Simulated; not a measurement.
# How many bands does the GW gap of InS (Pnnm) need?, part 2 of 2

How do accuracy and time trade against each other in G0W0 on InS (Pnnm)?

G0W0 on LDA, plane waves, PAW. Known limits of the many-body steps: not at the basis limit; no spin-orbit coupling; coarse k mesh.

So far. Step 4 (1021 empty bands, screening to 180 eV): Against the run with 4×2×4 mesh, 474 empty bands, screening to 108 eV, the gap moves by −0.003 eV.

The database entry behind the starting cell differs from later determinations by our own check (old, unrefined inner coordinates), so it need not match the best structure at ambient conditions.

## Step 5: Changing the frequency model: 4×2×4 mesh, 1021 empty bands, screening to 180 eV, plasmon pole

A plasmon pole stands in for the full frequency dependence of the screening; this run shows what that costs in accuracy.

The input, input.yaml:

```yaml
crystal:
  lattice:
    - [4.443, 0.0, 0.0]
    - [0.0, 10.642, 0.0]
    - [0.0, 0.0, 3.94]
  atoms:
    - { symbol: In, position: [0.125, 0.121, 0.0] }
    - { symbol: In, position: [0.875, 0.879, 0.0] }
    - { symbol: In, position: [0.625, 0.379, 0.5] }
    - { symbol: In, position: [0.375, 0.621, 0.5] }
    - { symbol: S, position: [0.995, 0.355, 0.0] }
    - { symbol: S, position: [0.005, 0.645, 0.0] }
    - { symbol: S, position: [0.495, 0.145, 0.5] }
    - { symbol: S, position: [0.505, 0.855, 0.5] }
kpoints:
  mp_grid: { grid: [4, 2, 4] }
hamiltonian:
  xc: lda
scf:
  occupations: { method: fixed }
gw:
  n_empty_bands: 1021
  ecut_chi: 180.0
  qp_bands: [v2, c2]
  qp_kpoints: band_edges
  screening: { model: godby_needs }
```

Command:

```console
$ dft run input.yaml --threads 3 --pin off --max-ram 92160MiB --backend cuda --events-out ev --progress --plain --runs-dir out --devices 1 --max-vram 13GiB  # rebuilt from the run's record
```

Numbers of over 12 decimals in the logs are rounded to 6 here.

The program printed:

```text
GPUs: using 1 of 1 available (devices: 1).
[...]
GPU FFT provider: cuFFT
GPU libraries: cuBLAS 13.8.2, cuFFT 12.4.0, cuSOLVER 12.3.4
Crystal: 8 atoms, lattice volume = 186.293 Å³
Basis set: ecut = 420 eV, 3645 PW (Γ)
Bands: 46, of which v1, the nominal top of the filled ones, is band 38 counted from 1 (37 counted from 0)
Symmetry: 8 space group operations
[...]
k-points: 18 of 32
[...]
2    40      9.3292    -7.9745    -3.8206   -11.9677  0.8023     9.5020     9.5018  root
[...]
17    37      6.4602   -16.7579     1.5577   -14.7693  0.7727     6.0279     6.0292  root
    17    38      6.4602   -16.7579     1.5577   -14.7693  0.7727     6.0279     6.0292  root
    17    39      8.3556   -10.4673    -3.6291   -14.4998  0.7929     8.7599     8.7591  root
    17    40      8.3556   -10.4673    -3.6291   -14.4998  0.7929     8.7599     8.7591  root
[key lines of the parts left out:]
SCF converged after 7 iterations
Free energy (F): -25310.959558 eV
Fermi energy:    7.329736 eV
```

It took 1.7 min on 1 × NVIDIA H100 80GB HBM3 (shared by 6 runs) with 3 threads of AMD EPYC 7R13 (Zen 3), shared host; peak memory 5.6 GiB.

Numbers from this step:

```yaml
bands_summed: 1059
plasmon_pole_fit_frequency: 23.72 eV
rpa_eps_infinity_on_this_mesh_eigenvalues: 9.066, 9.348, 16.19
plane_waves_in_the_screening_matrix: 1043
g0w0_gap_on_the_mesh: 1.694 eV
k_of_the_valence_top: -0.5, -0.5, 0
k_of_the_conduction_bottom: 0, -0.5, 0
starting_gap_on_the_mesh: 1.026 eV
least_direct_g0w0_gap_on_the_computed_points: 2.524 eV
```

Against the run with 4×2×4 mesh, 1021 empty bands, screening to 180 eV, the gap moves by +0.017 eV.

## Step 6: Changing the files and raising the bands: 4×2×4 mesh, 1514 empty bands, screening to 234 eV, hard PAW files

Other atomic data (hard PAW) test the pseudisation: the cutoff goes from 420 to 710 eV and the valence electrons from 76 to 108, which opens shells that were frozen. Bands and screening cutoff change too, so the step is no clean test of the files.

input.yaml: that of step 5 with these lines changed.

```diff
@@ -18,2 +18,3 @@
   xc: lda
+  pseudopotentials: { kind: paw, source: dft }
 scf:
@@ -21,6 +22,6 @@
 gw:
-  n_empty_bands: 1021
-  ecut_chi: 180.0
+  n_empty_bands: 1514
+  ecut_chi: 234.0
   qp_bands: [v2, c2]
   qp_kpoints: band_edges
-  screening: { model: godby_needs }
+  screening: { model: contour_deformation }
```

The program printed:

```text
GPUs: using 1 of 1 available (devices: 1).
[...]
GPU FFT provider: cuFFT
GPU libraries: cuBLAS 13.8.2, cuFFT 12.4.0, cuSOLVER 12.3.4
Crystal: 8 atoms, lattice volume = 186.293 Å³
Basis set: ecut = 710 eV, 8033 PW (Γ)
Bands: 65, of which v1, the nominal top of the filled ones, is band 54 counted from 1 (53 counted from 0)
Symmetry: 8 space group operations
[...]
k-points: 18 of 32
[...]
2    56     10.4446    -7.9848    -3.8230   -11.9794  0.7783    10.6166    10.6162  root
[...]
17    53      7.5744   -16.7667     1.4905   -14.7803  0.7378     7.0731     7.0785  root
    17    54      7.5744   -16.7667     1.4905   -14.7803  0.7378     7.0731     7.0785  root
    17    55      9.4702   -10.4659    -3.7443   -14.4987  0.7692     9.7596     9.7586  root
    17    56      9.4702   -10.4659    -3.7443   -14.4987  0.7692     9.7596     9.7586  root
[key lines of the parts left out:]
SCF converged after 8 iterations
Free energy (F): -38787.934900 eV
Fermi energy:    8.443864 eV
```

The job ended after 4.1 min (1 × NVIDIA H100 80GB HBM3 (shared by 6 runs) with 3 threads; peak memory 12 GiB; 8 min of CPU time).

Numbers from this step:

* bands summed: 1568
* RPA ε∞ on this mesh (eigenvalues): 9.063, 9.347, 16.18
* plane waves in the screening matrix: 1525
* G0W0 gap on the mesh: 1.677 eV
* k of the valence top: -0.5, -0.5, 0
* k of the conduction bottom: 0, -0.5, 0
* starting gap on the mesh: 1.026 eV
* least direct G0W0 gap on the computed points: 2.517 eV

Against the run with 4×2×4 mesh, 1021 empty bands, screening to 180 eV, the gap moves by +0.0001 eV.

## Step 7: The runs together

Times are wall times on 1 × NVIDIA H100 80GB HBM3 (shared by 6 runs) with 3 threads of AMD EPYC 7R13 (Zen 3), shared host, good to a factor of about two.

```csv
mesh,files,frequency,bands summed,cutoff (eV),start (eV),G0W0 (eV),time,host memory (GiB)
4×2×4,default PAW,contour deformation,205,54,1.026,1.670,18 s,1.4
4×2×4,default PAW,contour deformation,512,108,1.026,1.680,28 s,2.3
4×2×4,default PAW,contour deformation,1059,180,1.026,1.677,59 s,5.0
4×2×4,default PAW,plasmon pole,1059,180,1.026,1.694,1.7 min,5.6
4×2×4,hard PAW,contour deformation,1568,234,1.026,1.677,4.1 min,12
```

The parts of the quasiparticle energy at the two band edges (eV; QP = start + Σx + Σc − Vxc):

```csv
run,edge,start,Σx,Σc,Vxc,Z,QP
205 bands,valence top,7.33,-16.80,1.55,-15.43,0.76,7.50
205 bands,conduction bottom,8.41,-11.49,-2.75,-15.00,0.77,9.17
512 bands,valence top,7.33,-16.80,1.17,-15.43,0.75,7.13
512 bands,conduction bottom,8.41,-11.49,-3.11,-15.00,0.76,8.81
1059 bands,valence top,7.33,-16.80,0.98,-15.43,0.75,6.94
1059 bands,conduction bottom,8.41,-11.49,-3.31,-15.00,0.76,8.62
```

 Where G0W0 reorders the edges (205 bands, 512 bands and 1059 bands), the two states listed lie further apart at the start than the starting gap.

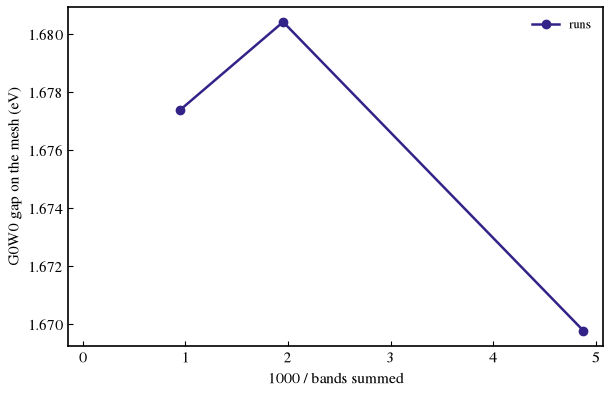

The gap against one over the number of bands.

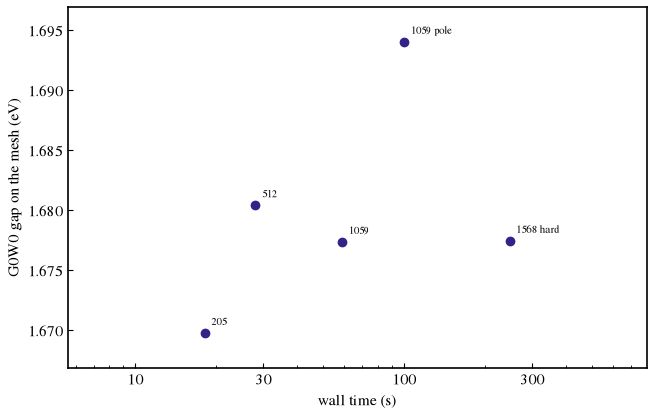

Result against wall time.

## Step 8: Outcome

```
205 bands, 54 eV   : 1.670 eV
512 bands, 108 eV  : 1.680 eV
1059 bands, 180 eV : 1.677 eV
mesh and start     : 4×2×4, LDA
```

What this shows: From 205 to 1059 bands the gap moves by +0.01 eV while the time grows 3.2-fold. Σc changes by −0.56 eV at the valence top and −0.55 eV at the conduction bottom, so the levels themselves move more than the gap between them. The gap turns back along the series, so no limit is drawn from it. The plasmon-pole model gives +0.02 eV against contour deformation, 3 % of the correction, and saved no time in this program. With hard PAW files and 1568 bands the gap is 1.68 eV. The 4×2×4 mesh misses a band edge: over a band path and its finer mesh (run apart) the LDA gap is 0.51 eV, so the G0W0 gap over the zone may lie about 0.51 eV below its value on the mesh. The 4×2×4 mesh is coarse for this cell (its supercell is 16 Å along the shortest edge). The RPA ε∞ on it, from the LDA start, is 9.07, 9.35 and 16.19; such meshes misread the long-range screening, most where the gap is narrow. The many-body steps are scalar-relativistic: spin-orbit coupling is not in them.

[Paths, hosts, dates, memory and timing lines, banners, echoed tables and standing remarks are left out of the program output.]

[Logs are printed without paths, hosts, clocks, repeated set-up lines and the standing remarks that a program may print on its own settings, such as how far it seeks lower states.]

[Runs of the session that timed out or met a known fault of the program may be left out.]

[Cells called generated may have been cut or substituted from an entry of the Crystallography Open Database or the Materials Project.]

[Hosts, paths, dates, database ids (printed as entryN), source tags and the programs' standing remarks are cut or masked in the printed files.]
